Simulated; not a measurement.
# V_Mg in Li6MgBr8 (Fm-3m), charge 0

Wanted: the geometry of V_Mg at charge 0 in Li6MgBr8 (Fm-3m), and the states that it brings. We take a cell of 60 host atoms with 1 Mg taken out.

Main program and level: unnamed code; plane-wave PAW DFT, PBEsol; relaxation and single points of a defect supercell.

## (1) Set-up

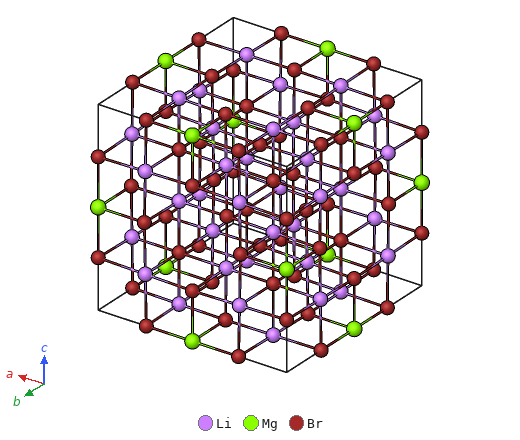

The cell as given, from a free direction (lithium purple, magnesium green, bromine red). Some periodic images of atoms are drawn too.

The cell holds 59 atoms: 24 Li, 3 Mg and 32 Br. Its edges and angles: a = 10.847 Å, b = 10.847 Å, c = 10.847 Å, α = 90.0°, β = 90.0°, γ = 90.0°. It derives from Li6MgBr8 (space group Fm-3m). Nearest the centre at fractional (0.500, 0.000, 0.500): Br54 at 2.66 Å, Br46 at 2.66 Å, Br40 at 2.66 Å, Br38 at 2.66 Å, Br50 at 2.66 Å, Br59 at 2.66 Å, Li3 at 3.84 Å, Li7 at 3.84 Å.

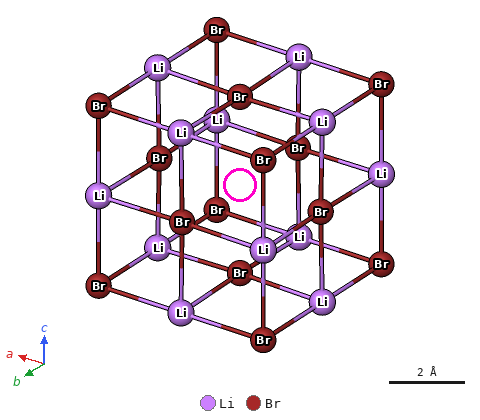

The atoms within 5 Å of the centre. A ring marks the centre wherever it is empty.

Known beforehand: the electronic dielectric constant, 3.52, and the static one, 11.03, from a response run on this crystal (DFPT, PBEsol) at that run's own cell.

The cell's shortest repeat is 10.8 Å.

The run is spin-polarised, with the moment locked to 2 μB.

## (2) Relaxing the atoms, PBEsol

Random displacements of about 0.05 Å break the site symmetry at the start, so that the relaxation can reach a distorted minimum if there is one. Forces are taken at one point at (¼, ¼, ¼). The moment is locked at 2 μB to get this spin state; other moments, where tried, are runs of their own.

Input file q0_M2.relax/input.yaml:

```yaml
crystal:
  lattice:
    - [10.84714592, 0.0, 0.0]
    - [0.0, 10.84714592, 0.0]
    - [0.0, 0.0, 10.84714592]
  atoms:
    - { symbol: Li, position: [0.25, 0.0, 0.25] }
    - { symbol: Li, position: [0.25, 0.5, 0.75] }
    - { symbol: Li, position: [0.75, 0.0, 0.75] }
    - { symbol: Li, position: [0.75, 0.5, 0.25] }
    - { symbol: Li, position: [0.0, 0.25, 0.25] }
    - { symbol: Li, position: [0.0, 0.75, 0.75] }
    - { symbol: Li, position: [0.5, 0.25, 0.75] }
    - { symbol: Li, position: [0.5, 0.75, 0.25] }
    - { symbol: Li, position: [0.0, 0.25, 0.75] }
    - { symbol: Li, position: [0.0, 0.75, 0.25] }
    - { symbol: Li, position: [0.5, 0.25, 0.25] }
    - { symbol: Li, position: [0.5, 0.75, 0.75] }
    - { symbol: Li, position: [0.25, 0.0, 0.75] }
    - { symbol: Li, position: [0.25, 0.5, 0.25] }
    - { symbol: Li, position: [0.75, 0.0, 0.25] }
    - { symbol: Li, position: [0.75, 0.5, 0.75] }
    - { symbol: Li, position: [0.25, 0.25, 0.0] }
    - { symbol: Li, position: [0.25, 0.75, 0.5] }
    - { symbol: Li, position: [0.75, 0.25, 0.5] }
    - { symbol: Li, position: [0.75, 0.75, 0.0] }
    - { symbol: Li, position: [0.25, 0.25, 0.5] }
    - { symbol: Li, position: [0.25, 0.75, 0.0] }
    - { symbol: Li, position: [0.75, 0.25, 0.0] }
    - { symbol: Li, position: [0.75, 0.75, 0.5] }
    - { symbol: Mg, position: [0.0, 0.0, 0.0] }
    - { symbol: Mg, position: [0.0, 0.5, 0.5] }
    - { symbol: Mg, position: [0.5, 0.0, 0.5] }
    - { symbol: Mg, position: [0.5, 0.5, 0.0] }
    - { symbol: Br, position: [0.25, 0.25, 0.25] }
    - { symbol: Br, position: [0.25, 0.75, 0.75] }
    - { symbol: Br, position: [0.75, 0.25, 0.75] }
    - { symbol: Br, position: [0.75, 0.75, 0.25] }
    - { symbol: Br, position: [0.25, 0.25, 0.75] }
    - { symbol: Br, position: [0.25, 0.75, 0.25] }
    - { symbol: Br, position: [0.75, 0.25, 0.25] }
    - { symbol: Br, position: [0.75, 0.75, 0.75] }
    - { symbol: Br, position: [0.0, 0.24494824, 0.0] }
    - { symbol: Br, position: [0.0, 0.74494824, 0.5] }
    - { symbol: Br, position: [0.5, 0.24494824, 0.5] }
    - { symbol: Br, position: [0.5, 0.74494824, 0.0] }
    - { symbol: Br, position: [0.25505176, 0.0, 0.5] }
    - { symbol: Br, position: [0.25505176, 0.5, 0.0] }
    - { symbol: Br, position: [0.75505176, 0.0, 0.0] }
    - { symbol: Br, position: [0.75505176, 0.5, 0.5] }
    - { symbol: Br, position: [0.24494824, 0.0, 0.0] }
    - { symbol: Br, position: [0.24494824, 0.5, 0.5] }
    - { symbol: Br, position: [0.74494824, 0.0, 0.5] }
    - { symbol: Br, position: [0.74494824, 0.5, 0.0] }
    - { symbol: Br, position: [0.0, 0.0, 0.75505176] }
    - { symbol: Br, position: [0.0, 0.5, 0.25505176] }
    - { symbol: Br, position: [0.5, 0.0, 0.25505176] }
    - { symbol: Br, position: [0.5, 0.5, 0.75505176] }
    - { symbol: Br, position: [0.0, 0.0, 0.24494824] }
    - { symbol: Br, position: [0.0, 0.5, 0.74494824] }
    - { symbol: Br, position: [0.5, 0.0, 0.74494824] }
    - { symbol: Br, position: [0.5, 0.5, 0.24494824] }
    - { symbol: Br, position: [0.0, 0.25505176, 0.5] }
    - { symbol: Br, position: [0.0, 0.75505176, 0.0] }
    - { symbol: Br, position: [0.5, 0.25505176, 0.0] }
    - { symbol: Br, position: [0.5, 0.75505176, 0.5] }
  supercell: [1, 1, 1]
  defects: [{ vacancy: 26 }]
basis:
  ecutwfc: 420
  xc_grid: 2
hamiltonian:
  xc: pbesol
kpoints:
  mp_grid: { grid: [1, 1, 1], shift: [0.25, 0.25, 0.25] }
magnetization:
  spin_polarized: true
  initial_magnetization: 2
  spin_locking: { lock_magnetization: hard }
scf:
  occupations: { method: fixed }
  max_iter: 60
output:
  forces: true
  charged_corrections: { epsilon: 3.52, static_epsilon: 11.03 }
relax:
  f_tol: 0.02
  max_steps: 80
  random_displacement: { amplitude: 0.05, seed: 5204 }
checkpoint:
  write: "../q0_M2.relax.run"
  compress: false
  write_wavefunctions: true
  write_every: 100000
```

Run with:

```sh
$ dft run input.yaml --threads 4 --pin off --max-ram 7536MiB --backend cpu --events-out ev --progress --plain --runs-dir out
```

Numbers of over 12 decimals in the logs are rounded to 6 here.

The log of the run:

```text
[... repeated set-up lines and file paths are left out, and long positions are rounded to six places ...]
Engine: dft, x86_64-unknown-linux-gnu
Pseudopotentials: kind: paw
Pseudopotential: Li, paw, valence charge 3, recommended cutoff 420 eV (normal), Li.paw
Pseudopotential: Mg, paw, valence charge 10, recommended cutoff 420 eV (normal), Mg.paw
Pseudopotential: Br, paw, valence charge 7, recommended cutoff 420 eV (normal), Br.paw
Functional definition: PBEsol
  exchange = pbesol_x
  correlation = pbesol_c
Crystal: 59 atoms, lattice volume = 1276.281 Å³
Basis set: ecut = 420 eV, 24885 PW (Γ), exchange–correlation on 150×150×150 points (8 copies of the dense FFT grid, shifted against one another)
Bands: 223, of which v1, the nominal top of the filled ones, is band 163 counted from 1 (162 counted from 0)
Symmetry: 1 space group operations
k-points: 1
Non-local potential: Li, projectors of the file, l = 0: 3, l = 1: 2, l = 2: 1
Non-local potential: Mg, projectors of the file, l = 0: 3, l = 1: 2, l = 2: 1
Non-local potential: Br, projectors of the file, l = 0: 2, l = 1: 2, l = 2: 2
PAW form: soft (Blöchl's): semilocal exchange-correlation on the pseudo side does not see the compensation charge
PAW frozen core: Mg, regenerated for the run's functional, and the local potential with it (the file was generated under x = pbe(κ = 0.804, μ = 0.219515), c = pbe(β = 0.066725))
PAW frozen core: Br, regenerated for the run's functional, and the local potential with it (the file was generated under x = pbe(κ = 0.804, μ = 0.219515), c = pbe(β = 0.066725))
PAW one-centre angular grid: Li, 110 points (default); XC on 64 Gauss nodes
PAW one-centre angular grid: Mg, 110 points (default); XC on 64 Gauss nodes
PAW one-centre angular grid: Br, 110 points (default); XC on 64 Gauss nodes
Initial density: superposition of atomic densities (chi_scale 0.1, normalization cell, long waves kept (reshape's long-wave potential 0.37 eV rms))
Starting moments: Σ|m| = 2 μB on 59 of 59 sites
Initial wavefunctions: pseudopotential atomic-orbital guess
Functional: x = pbesol(κ = 0.804, μ = 0.123457), c = pbesol(β = 0.046)
SCF iter   1: F=—  HF=-98268.594261 eV  |F-HF|=—  |Δ(HF+E_count)|=         —  Δρ=1.94e-2 (↑1.46e-2 ↓1.94e-2)  dr2=2.29e1  dr2_m=2.38e-1  M=2.000 μB ∫|m|=2.042 μB  β_m=0.30  ethr=3.10e-3  ⟨swp⟩=6.0  Hψ=1340  notcnv=0  defer=110
preconditioner: auto → Resta (q_TF=auto, 2.173 Å⁻¹)  ε∞=3.0  [insulator: Δε(μ)=0.124 eV  Ē_g=11.609 eV  n_scr=250 (ndim 8)  ℏωp=16.6 eV  f_vac=0.002  ε∞_Penn≈3.0]
spin=Collinear: Resta preconditioning applied to the charge; magnetization (m = ρ↑ − ρ↓) channel mixes plain (no charge-response kernel on spin).
SCF iter   2: F=—  HF=-98264.043729 eV  |F-HF|=—  |Δ(HF+E_count)|=    4.55e0  Δρ=1.33e-2 (↑9.63e-3 ↓1.33e-2)  dr2=9.71e0  dr2_m=1.34e-1  M=2.000 μB ∫|m|=2.206 μB  β_m=0.56  ethr=3.10e-3  ⟨swp⟩=2.5  Hψ=638  notcnv=0  defer=116
SCF iter   3: F=—  HF=-98262.054688 eV  |F-HF|=—  |Δ(HF+E_count)|=    1.99e0  Δρ=1.09e-2 (↑2.48e-3 ↓1.09e-2)  dr2=5.15e0  dr2_m=2.97e-1  M=2.000 μB ∫|m|=2.155 μB  β_m=0.46  ethr=2.98e-3  ⟨swp⟩=3.0  Hψ=689  notcnv=0  defer=115
SCF iter   4: F=—  HF=-98261.358100 eV  |F-HF|=—  |Δ(HF+E_count)|=   6.97e-1  Δρ=5.27e-3 (↑1.85e-3 ↓5.27e-3)  dr2=1.18e0  dr2_m=6.68e-2  M=2.000 μB ∫|m|=2.104 μB  β_m=0.73  ethr=1.58e-3  ⟨swp⟩=2.0  Hψ=465  notcnv=0  defer=116
SCF iter   5: F=—  HF=-98261.532241 eV  |F-HF|=—  |Δ(HF+E_count)|=   1.74e-1  Δρ=8.69e-3 (↑1.05e-3 ↓8.69e-3)  dr2=3.02e0  dr2_m=2.02e-1  M=2.000 μB ∫|m|=2.119 μB  β_m=0.55  ethr=3.63e-4  ⟨swp⟩=3.5  Hψ=567  notcnv=0  defer=116  recentre
SCF iter   6: F=—  HF=-98261.313758 eV  |F-HF|=—  |Δ(HF+E_count)|=   2.18e-1  Δρ=6.05e-3 (↑6.70e-4 ↓6.05e-3)  dr2=1.50e0  dr2_m=1.03e-1  M=2.000 μB ∫|m|=2.106 μB  β_m=0.37  ethr=3.63e-4  ⟨swp⟩=2.5  Hψ=599  notcnv=0  defer=116
SCF iter   7: F=—  HF=-98261.287874 eV  |F-HF|=—  |Δ(HF+E_count)|=   2.59e-2  Δρ=5.28e-3 (↑3.87e-4 ↓5.28e-3)  dr2=1.04e0  dr2_m=7.89e-2  M=2.000 μB ∫|m|=2.107 μB  β_m=0.44  ethr=3.63e-4  ⟨swp⟩=1.0  Hψ=399  notcnv=0  defer=115
SCF iter   8: F=—  HF=-98261.259207 eV  |F-HF|=—  |Δ(HF+E_count)|=   2.87e-2  Δρ=4.04e-3 (↑3.26e-4 ↓4.04e-3)  dr2=6.18e-1  dr2_m=4.58e-2  M=2.000 μB ∫|m|=2.109 μB  β_m=0.41  ethr=3.20e-4  ⟨swp⟩=1.0  Hψ=335  notcnv=0  defer=113
SCF iter   9: F=—  HF=-98261.237298 eV  |F-HF|=—  |Δ(HF+E_count)|=   2.19e-2  Δρ=2.51e-3 (↑2.35e-4 ↓2.51e-3)  dr2=2.38e-1  dr2_m=1.82e-2  M=2.000 μB ∫|m|=2.112 μB  β_m=0.45  ethr=1.90e-4  ⟨swp⟩=1.0  Hψ=335  notcnv=0  defer=114
SCF iter  10: F=—  HF=-98261.230317 eV  |F-HF|=—  |Δ(HF+E_count)|=   6.98e-3  Δρ=1.24e-3 (↑1.52e-4 ↓1.24e-3)  dr2=5.07e-2  dr2_m=4.44e-3  M=2.000 μB ∫|m|=2.115 μB  β_m=0.64  ethr=7.29e-5  ⟨swp⟩=1.0  Hψ=335  notcnv=0  defer=112
SCF iter  11: F=—  HF=-98261.230291 eV  |F-HF|=—  |Δ(HF+E_count)|=   2.62e-5  Δρ=7.99e-4 (↑1.13e-4 ↓7.99e-4)  dr2=2.49e-2  dr2_m=1.88e-3  M=2.000 μB ∫|m|=2.117 μB  β_m=0.57  ethr=1.55e-5  ⟨swp⟩=2.0  Hψ=536  notcnv=0  defer=116
SCF iter  12: F=—  HF=-98261.230238 eV  |F-HF|=—  |Δ(HF+E_count)|=   5.30e-5  Δρ=7.81e-4 (↑7.17e-5 ↓7.81e-4)  dr2=2.40e-2  dr2_m=1.79e-3  M=2.000 μB ∫|m|=2.117 μB  β_m=0.58  ethr=7.63e-6  ⟨swp⟩=1.0  Hψ=335  notcnv=0  defer=116
SCF iter  13: F=—  HF=-98261.229757 eV  |F-HF|=—  |Δ(HF+E_count)|=   4.81e-4  Δρ=2.18e-4 (↑3.07e-5 ↓2.18e-4)  dr2=1.76e-3  dr2_m=1.37e-4  M=2.000 μB ∫|m|=2.118 μB  β_m=0.58  ethr=7.35e-6  ⟨swp⟩=1.0  Hψ=335  notcnv=0  defer=115
SCF iter  14: F=—  HF=-98261.228335 eV  |F-HF|=—  |Δ(HF+E_count)|=   1.42e-3  Δρ=1.98e-4 (↑1.48e-5 ↓1.98e-4)  dr2=1.47e-3  dr2_m=1.15e-4  M=2.000 μB ∫|m|=2.117 μB  β_m=0.52  ethr=5.38e-7  ⟨swp⟩=2.0  Hψ=456  notcnv=0  defer=112
SCF iter  15: F=—  HF=-98261.228332 eV  |F-HF|=—  |Δ(HF+E_count)|=   2.21e-6  Δρ=6.65e-5 (↑8.66e-6 ↓6.65e-5)  dr2=1.65e-4  dr2_m=1.24e-5  M=2.000 μB ∫|m|=2.117 μB  β_m=0.50  ethr=4.52e-7  ⟨swp⟩=1.0  Hψ=335  notcnv=0  defer=112
SCF iter  16: F=—  HF=-98261.228327 eV  |F-HF|=—  |Δ(HF+E_count)|=   5.74e-6  Δρ=3.36e-5 (↑3.98e-6 ↓3.36e-5)  dr2=4.65e-5  dr2_m=3.33e-6  M=2.000 μB ∫|m|=2.117 μB  β_m=0.45  ethr=5.06e-8  ⟨swp⟩=2.0  Hψ=437  notcnv=0  defer=112
SCF iter  17: F=—  HF=-98261.228337 eV  |F-HF|=—  |Δ(HF+E_count)|=   1.01e-5  Δρ=1.33e-4 (↑3.47e-6 ↓1.33e-4)  dr2=7.08e-4  dr2_m=5.10e-5  M=2.000 μB ∫|m|=2.117 μB  β_m=0.26  ethr=1.43e-8  ⟨swp⟩=2.0  Hψ=434  notcnv=0  defer=112  recentre
SCF iter  18: F=—  HF=-98261.228327 eV  |F-HF|=—  |Δ(HF+E_count)|=   9.65e-6  Δρ=1.18e-5 (↑2.61e-6 ↓1.18e-5)  dr2=5.27e-6  dr2_m=3.79e-7  M=2.000 μB ∫|m|=2.117 μB  β_m=0.23  ethr=3.07e-9  ⟨swp⟩=2.0  Hψ=996  notcnv=0
[...]
SCF iter   3: F=—  HF=-98261.465296 eV  |F-HF|=—  |Δ(HF+E_count)|=   5.70e-3  Δρ=6.06e-4 (↑2.61e-4 ↓6.06e-4)  dr2=1.38e-2  dr2_m=7.58e-4  M=2.000 μB ∫|m|=2.120 μB  β_m=0.06  ethr=7.15e-6  ⟨swp⟩=2.0  Hψ=342  notcnv=0  defer=115
SCF iter   4: F=—  HF=-98261.465005 eV  |F-HF|=—  |Δ(HF+E_count)|=   2.91e-4  Δρ=3.57e-4 (↑2.31e-4 ↓3.57e-4)  dr2=3.94e-3  dr2_m=1.25e-4  M=2.000 μB ∫|m|=2.120 μB  β_m=0.03  ethr=4.23e-6  ⟨swp⟩=1.0  Hψ=336  notcnv=0  defer=110
SCF iter   5: F=—  HF=-98261.464870 eV  |F-HF|=—  |Δ(HF+E_count)|=   1.35e-4  Δρ=2.72e-4 (↑1.87e-4 ↓2.72e-4)  dr2=2.11e-3  dr2_m=5.31e-5  M=2.000 μB ∫|m|=2.119 μB  β_m=0.10  ethr=1.21e-6  ⟨swp⟩=1.0  Hψ=336  notcnv=0  defer=110
SCF iter   6: F=—  HF=-98261.464779 eV  |F-HF|=—  |Δ(HF+E_count)|=   9.10e-5  Δρ=8.67e-5 (↑5.57e-5 ↓8.67e-5)  dr2=2.34e-4  dr2_m=8.42e-6  M=2.000 μB ∫|m|=2.119 μB  β_m=0.21  ethr=6.49e-7  ⟨swp⟩=2.0  Hψ=618  notcnv=0  defer=115
SCF iter   7: F=—  HF=-98261.464730 eV  |F-HF|=—  |Δ(HF+E_count)|=   4.90e-5  Δρ=7.34e-5 (↑2.03e-5 ↓7.34e-5)  dr2=2.31e-4  dr2_m=1.42e-5  M=2.000 μB ∫|m|=2.119 μB  β_m=0.23  ethr=7.17e-8  ⟨swp⟩=2.0  Hψ=545  notcnv=0  defer=110
SCF iter   8: F=—  HF=-98261.464739 eV  |F-HF|=—  |Δ(HF+E_count)|=   8.55e-6  Δρ=3.25e-5 (↑1.39e-5 ↓3.25e-5)  dr2=4.51e-5  dr2_m=2.62e-6  M=2.000 μB ∫|m|=2.119 μB  β_m=0.23  ethr=7.08e-8  ⟨swp⟩=1.0  Hψ=336  notcnv=0  defer=110
SCF iter   9: F=—  HF=-98261.463337 eV  |F-HF|=—  |Δ(HF+E_count)|=   1.40e-3  Δρ=2.26e-5 (↑1.01e-5 ↓2.26e-5)  dr2=2.10e-5  dr2_m=1.29e-6  M=2.000 μB ∫|m|=2.119 μB  β_m=0.26  ethr=1.38e-8  ⟨swp⟩=1.0  Hψ=336  notcnv=0  defer=110
SCF iter  10: F=—  HF=-98261.463337 eV  |F-HF|=—  |Δ(HF+E_count)|=   1.34e-7  Δρ=6.92e-6 (↑4.83e-6 ↓6.92e-6)  dr2=1.83e-6  dr2_m=8.09e-8  M=2.000 μB ∫|m|=2.119 μB  β_m=0.50  ethr=6.44e-9  ⟨swp⟩=1.0  Hψ=336  notcnv=0  defer=110
SCF iter  11: F=—  HF=-98261.463337 eV  |F-HF|=—  |Δ(HF+E_count)|=   3.73e-7  Δρ=3.61e-6 (↑1.97e-6 ↓3.61e-6)  dr2=5.00e-7  dr2_m=2.69e-8  M=2.000 μB ∫|m|=2.119 μB  β_m=0.66  ethr=5.62e-10  ⟨swp⟩=2.5  Hψ=538  notcnv=0  defer=110
iter 12 did not close the SCF: its close was put off for a magnetic moment that had not settled (scf_convergence_deferred on its scf_iter line)
SCF iter  12: F=-98261.463338 eV  HF=-98261.463338 eV  |F-HF|=8.80e-9  |Δ(HF+E_count)|=   1.21e-7  Δρ=8.37e-7 (↑3.79e-7 ↓8.37e-7)  dr2=2.93e-8  dr2_m=1.36e-9  M=2.000 μB ∫|m|=2.119 μB  β_m=0.65  ethr=3.07e-11  ⟨swp⟩=3.0  Hψ=1257  notcnv=0
iter 13 did not close the SCF: its close was put off for a magnetic moment that had not settled (scf_convergence_deferred on its scf_iter line)
SCF iter  13: F=-98261.463337 eV  HF=-98261.463338 eV  |F-HF|=5.10e-8  |Δ(HF+E_count)|=   8.37e-9  Δρ=1.30e-6 (↑1.40e-7 ↓1.30e-6)  dr2=6.60e-8  dr2_m=4.76e-9  M=2.000 μB ∫|m|=2.119 μB  β_m=0.51  ethr=9.00e-12  ⟨swp⟩=2.0  Hψ=936  notcnv=0  recentre
iter 14 did not close the SCF: its close was put off for a magnetic moment that had not settled (scf_convergence_deferred on its scf_iter line)
SCF iter  14: F=-98261.463337 eV  HF=-98261.463338 eV  |F-HF|=5.11e-8  |Δ(HF+E_count)|=  5.38e-10  Δρ=1.31e-6 (↑1.51e-7 ↓1.31e-6)  dr2=6.66e-8  dr2_m=4.93e-9  M=2.000 μB ∫|m|=2.119 μB  β_m=0.39  ethr=9.00e-12  ⟨swp⟩=2.0  Hψ=795  notcnv=0
SCF iter  15: F=-98261.463338 eV  HF=-98261.463338 eV  |F-HF|=7.28e-11  |Δ(HF+E_count)|=  1.31e-10  Δρ=1.28e-7 (↑5.46e-8 ↓1.28e-7)  dr2=6.93e-10  dr2_m=4.03e-11  M=2.000 μB ∫|m|=2.119 μB  ethr=9.00e-12  ⟨swp⟩=1.0  Hψ=790  notcnv=0
SCF 4 converged in 15 iterations: F = -98261.463338 eV  dr2 = 6.93e-10
relax step   4: F+E_penalty+E_count = -98261.46333753 eV  Δ(F+E_penalty+E_count) = -2.592e-3 eV  max|allowed force component| = 8.537e-3 eV/Å  Δτ_max = 0.0227 Å  (15 SCF iters, accepted)
NSCF: frozen V_eff on 1 k-points
the band table was solved once a step of the walk had ended and its energy, with any forces and stress, was formed, with the checks that follow a solve (2505 applications of the Hamiltonian). They found nothing against the state; [...]
SCF converged after 15 iterations
Stability checked in part: among states of this total moment the steps that led to this state did not find it unstable. No probe was made; neither looks for a lower state of another moment (fixed_total_moment; see scf.lower_state_search)
Magnetization: 2.0000 μB (164.0000 up, 162.0000 down)
Absolute magnetization: 2.0926 μB (∫|ρ↑−ρ↓|, with the PAW one-centre terms)
Spin contamination: 0.0014 ħ² per cell (⟨S²⟩ above its minimum at these occupations)
Per-site moments (μB) at R_I (Å): [(-0.000786039, 1.093054), (-0.00011197, 1.116334), (-0.000780384, 1.092382), [... 56 left out ...]
Free energy (F): -98261.463338 eV
Harris-Foulkes:  -98261.463338 eV  (|F-HF|=7.28e-11)
Internal energy: -98261.463338 eV  (E = F + TS)
E sigma→0 (E₀):  -98261.463338 eV
Fermi energy:    2.311896 (↑ 2.172545, ↓ 2.311896) eV
--- Per-component energies (eV) ---
  E_band       = -3660.639380
  E_kinetic    = 5034.509413
  E_local      = -15343.403848  (includes V_loc(G=0)·N_el)
  E_nonlocal   = 1752.660584
  E_hartree    = 4710.156565
  E_xc         = -8726.890160
  E_vxc        = -3787.163971  (∫ρ·V_xc dr)
  E_paw        = -71806.288075  (= ΣΔE_a)
  E_vpaw       = -737.554751  (= ΣTr[D̂ρ^β])
  E_aug_tail   = 0.000341  (compensation charges beyond the density's cutoff)
  E_ewald      = -13885.337395
  E_core_change = 3.129237  (= ΣΔE_core)
  E_smearing   = -0.000000  (= −TS)
  E_closure    = 0.000000  (closes the sum)
  Σ components = -98261.463338   (vs F -98261.463338, Δ=0.00e0)
--- Forces (eV/Å), atoms counted from 1 ---
  atom   1  Li     0.00185419    -0.00070347     0.00072651
  atom   2  Li     0.00060212     0.00202663    -0.00345386
  atom   3  Li     0.00081439    -0.00459722     0.00099795
  [... 17 atoms left out ...]
  atom  21  Li    -0.00022496     0.00130174     0.00410398
  [... 2 atoms left out ...]
  atom  24  Li    -0.00082964    -0.00200823     0.00465763
  [... 13 atoms left out ...]
  atom  38  Br    -0.00216241    -0.00213105     0.00068108
  [... 1 atom left out ...]
  atom  40  Br     0.00081028     0.00013580    -0.00419861
  [... 5 atoms left out ...]
  atom  46  Br    -0.00196378    -0.00003329     0.00246333
  [... 3 atoms left out ...]
  atom  50  Br    -0.00427283    -0.00241417     0.00206666
  [... 3 atoms left out ...]
  atom  54  Br     0.00096172     0.00399784    -0.00181427
  [... 4 atoms left out ...]
  atom  59  Br    -0.00138165     0.00087305    -0.00527095
  max |Σ_I F_I| component: 1.43e-5 eV/Å
--- Band table (eV) ---
  k-point 0 ↑: bands = ["-71.5811", "-71.5807", "-71.5801", "-41.4738", [... 215 left out ...] "10.9257", "10.9269", "10.9521", "11.0341"]
  k-point 0 ↓: bands = ["-71.5811", "-71.5808", "-71.5801", "-41.4739", [... 215 left out ...] "10.9378", "10.9391", "10.9656", "11.0424"]
--- Relaxed structure (4 steps of the walk, 4 accepted, 0 SCFs on fresh bases) ---
  F+E_penalty+E_count = -98261.46333753 eV   max|allowed force component| = 8.537e-3 eV/Å
  atoms:
    - { symbol: Li, position: [0.255221, 0.001027, 0.255455] }
    - { symbol: Li, position: [0.250778, 0.500569, 0.750183] }
    - { symbol: Li, position: [0.745315, 0.000685, 0.745271] }
    [... 17 atoms left out ...]
    - { symbol: Li, position: [0.256701, 0.244389, 0.500299] }
    [... 2 atoms left out ...]
    - { symbol: Li, position: [0.744313, 0.757147, 0.500118] }
    [... 13 atoms left out ...]
    - { symbol: Br, position: [0.501278, 0.249132, 0.501373] }
    [... 1 atom left out ...]
    - { symbol: Br, position: [0.252209, -0.000153, 0.499722] }
    [... 5 atoms left out ...]
    - { symbol: Br, position: [0.748827, 0.001611, 0.501107] }
    [... 3 atoms left out ...]
    - { symbol: Br, position: [0.499575, -6.0580810301066235e-5, 0.252138] }
    [... 3 atoms left out ...]
    - { symbol: Br, position: [0.501204, 0.001346, 0.748871] }
    [... 4 atoms left out ...]
    - { symbol: Br, position: [0.499642, 0.752496, 0.499720] }
```

It took 67 s on 4 threads of Intel Xeon 6975P-C (Granite Rapids), shared host; peak memory 3 GiB; 4.3 min of CPU time.

(Continued in part 2 of 2.)

[Logs are printed without paths, hosts, clocks, repeated set-up lines and the standing remarks that a program may print on its own settings, such as how far it seeks lower states.]

[Hosts, paths, dates, database ids (printed as entryN), source tags and the programs' standing remarks are cut or masked in the printed files.]

[A defect's name tells the site on which it was built; relaxed atoms can leave that site.]

[For some hosts the program warned that the k-mesh of the response run may be too coarse for force constants and the static dielectric constant; such warnings are not shown here.]
